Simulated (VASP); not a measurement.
# MoPO₅: which moments are parallel?

MoPO₅ (space group P4/n, No. 85). Collinear spins, PBE+U in VASP. Arrows show the moments; their direction in space is only a way to draw them. Other atoms are drawn small. Thin lines mark a cell that repeats in the calculation.

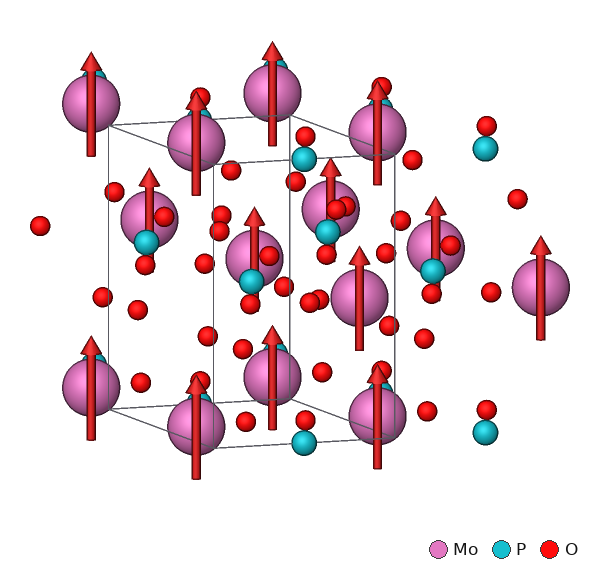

The Mo atoms carry 0.88 μB each, as VASP attributes them to the atoms. All Mo moments point the same way: the order is ferromagnetic. One run doesn't tell whether another order has a lower energy.

Run time: 2.9 min on 4 MPI ranks of AMD EPYC 7R43 (Zen 3), shared host (VASP, SCF, PBE+U, spin-polarised, MoPO5, 14 atoms, k-mesh 6×6×6, cutoff 480 eV).
